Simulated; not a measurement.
**Run report: CH5NaSi, single-point calculation**

- system: CH5NaSi
- method: RKS PBE0-D4/def2-TZVPP

The geometry is a minimum found at another level. The geometry comes from this level: PBE0-D4/def2-TZVP.

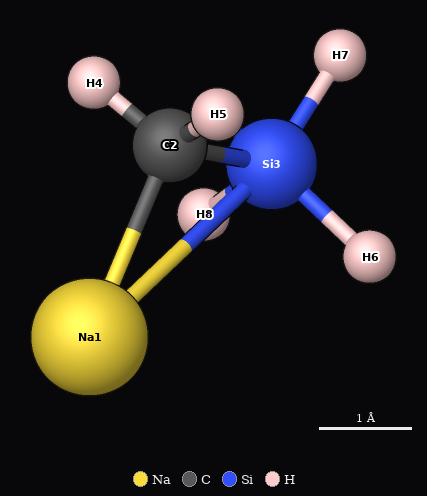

The structure (ball-and-stick view, seen at a tilt; atoms are numbered from 1 in the order of the input). Sticks mark near contacts. Bond lengths as drawn: C–H 1.09 Å, C–Na 2.31 Å, C–Si 1.82 Å, H–Si 1.50 Å and Na–Si 3.30 Å.

## Input
```yaml
crystal:
  periodic: [false, false, false]
  atoms:
    - {symbol: Na, position_ang: [-2.480501, 0.686003, -0.184191]}
    - {symbol: C, position_ang: [-0.272835, 0.454360, -0.814514]}
    - {symbol: Si, position_ang: [0.546975, -0.402796, 0.567816]}
    - {symbol: H, position_ang: [-0.239946, -0.117497, -1.747477]}
    - {symbol: H, position_ang: [0.139124, 1.451746, -0.998931]}
    - {symbol: H, position_ang: [0.401516, 0.377062, 1.843861]}
    - {symbol: H, position_ang: [2.015206, -0.722858, 0.490161]}
    - {symbol: H, position_ang: [-0.109539, -1.726031, 0.843275]}
basis:
  gaussian: {orbitals: def2-TZVPP}
hamiltonian: {xc: pbe0, dispersion: d4}
output: {orbitals: {seedname: orbitals}}
```

Run on 2 threads of Arm Neoverse V2, 95 GiB of memory available, shared host.

Launched with:
```bash
dft run in.yaml --threads 2 --pin off --events-out ev --progress --plain --max-ram 4352MiB
```

## What the program printed
```
Functional definition: PBE0
  name "PBE0"
  cite "Adamo & Barone, J. Chem. Phys. 110, 6158 (1999) doi:10.1063/1.478522"
  cite "Perdew, Burke & Ernzerhof, Phys. Rev. Lett. 77, 3865 (1996) doi:10.1103/PhysRevLett.77.3865"
  parent pbe
  parameter a = 0.25
  parameter kappa = 0.804
  parameter beta = 0.06672455060314922
  exchange = (1 - a)*pbe_x(kappa = kappa, mu = beta*pi^2/3) + a*exact_x
  correlation = pbe_c(beta = beta)
1052 factors; their error is unknown
mean field evaluation 1: about -13395.5948 eV, gradient 6.1e1 eV
mean field evaluation 2: about -13365.9930 eV, gradient 9.2e1 eV
mean field evaluation 4: about -13404.6609 eV, gradient 5.2e0 eV
mean field evaluation 8: about -13404.7411 eV, gradient 1.5e-1 eV
mean field evaluation 16: about -13404.7832 eV, gradient 4.1e-5 eV
mean field -13404.78320982 eV, -492.6166968725 hartree, gradient 4.1e-5 eV, S^2 0.000000; 0 other end points of the search recorded, 0 dependent functions left out
reference -13404.78324783 eV, -492.6166982693 hartree; 18, 18 occupied and 157, 157 virtual orbitals, 1052 factors
Total energy: -13404.90344494 eV, -492.6211154317 hartree
```

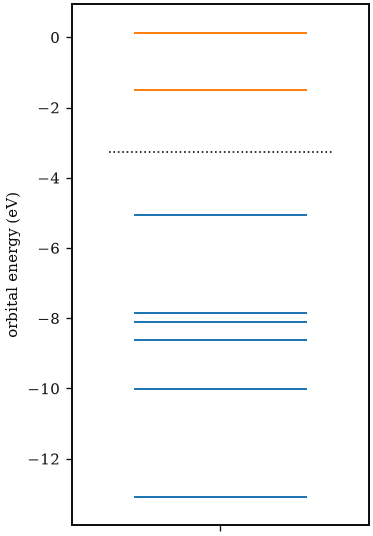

Orbital energies near the frontier; the dotted line parts filled from empty levels, and levels within 0.02 eV of each other stand side by side. Highest filled −5.05 eV, lowest empty −1.51 eV, 3.54 eV apart.

## Summary

```csv
quantity,value
outcome,converged
total energy,−13404.9034 eV
mean-field energy,−13404.7832 eV
dispersion energy,−0.1202 eV
SCF solution under orbital rotations,stable
HOMO,−5.05 eV
LUMO,−1.51 eV
wall time,2.9 s (CPU time 5.6 s)
peak memory,0.31 GiB
```
